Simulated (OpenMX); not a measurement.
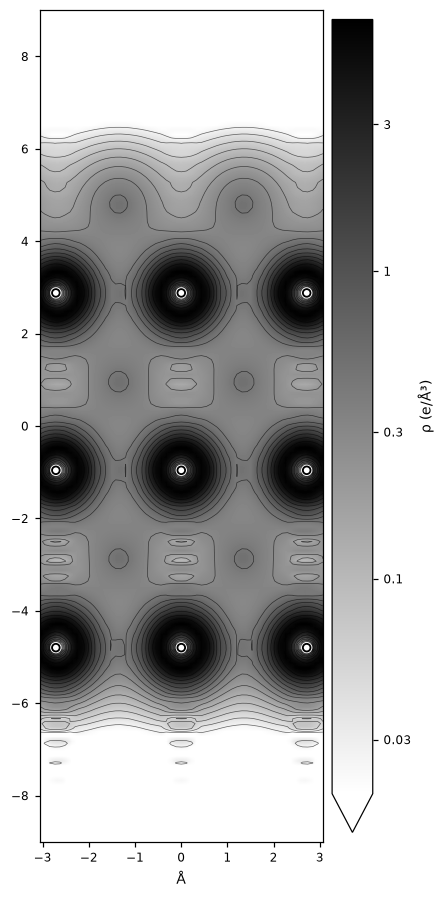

The picture shows: Ir (slab). Valence pseudo-density on the (010) plane of the calculation cell, a cut from vacuum to vacuum. Circles mark the nuclei in the plane (Ir).

Not relaxed (largest force 1.0 eV/Å).

Computed with Kohn-Sham DFT of a periodic cell, PBE, OpenMX 2013 PBE set in OpenMX.

The calculation's input:

```
System.CurrrentDirectory             ./
System.Name                          Ir
DATA.PATH                            ./DFT_DATA13
level.of.stdout                      1
level.of.fileout                     1
Species.Number                       2
<Definition.of.Atomic.Species
  Ir  Ir7.0-s3p2d2f1         Ir_PBE13
  E   H7.0-s2p1              E
Definition.of.Atomic.Species>

Atoms.Number                         8
Atoms.SpeciesAndCoordinates.Unit     FRAC
<Atoms.SpeciesAndCoordinates
    1  Ir    0.5000000000    0.5000000000    0.3048966400   7.500  7.500
    2  Ir    0.0000000000    0.0000000000    0.3829379840   7.500  7.500
    3  Ir    0.5000000000    0.5000000000    0.4609793280   7.500  7.500
    4  Ir    0.0000000000    0.0000000000    0.5390206720   7.500  7.500
    5  Ir    0.5000000000    0.5000000000    0.6170620160   7.500  7.500
    6  Ir    0.0000000000    0.0000000000    0.6951033600   7.500  7.500
    7  E     0.0000000000    0.0000000000    0.7845397077   0.000  0.000
    8  E     0.5000000000    0.5000000000    0.2154602923   0.000  0.000
Atoms.SpeciesAndCoordinates>

Atoms.UnitVectors.Unit               Ang
<Atoms.UnitVectors
     2.7148657757    0.0000000000    0.0000000000
     0.0000000000    2.7148657757    0.0000000000
     0.0000000000    0.0000000000   24.5985000000
Atoms.UnitVectors>

scf.XcType                           GGA-PBE
scf.SpinPolarization                 off
scf.ElectronicTemperature            580.226
scf.energycutoff                     400.0
scf.maxIter                          100
scf.EigenvalueSolver                 band
scf.Kgrid                            11 11 1
scf.Mixing.Type                      rmm-diisk
scf.Init.Mixing.Weight               0.05
scf.Min.Mixing.Weight                0.001
scf.Max.Mixing.Weight                0.3
scf.Mixing.History                   25
scf.Mixing.StartPulay                8
scf.criterion                        1.0e-8
MD.Type                              nomd
```

Launched as:

```sh
openmx Ir.dat -nt 1 > Ir.std
```

Interpret the plot.

Answer. The plane passes through Ir nuclei. Ir–Ir (2.71 Å): ρ at the midpoint is about 0.49 e/Å³. The density dies away to nearly zero in the vacuum.

Run time: the PBE single point behind this (6 atoms in its input) needed 12 min on one thread of Arm Neoverse V1. The host was shared with other jobs.
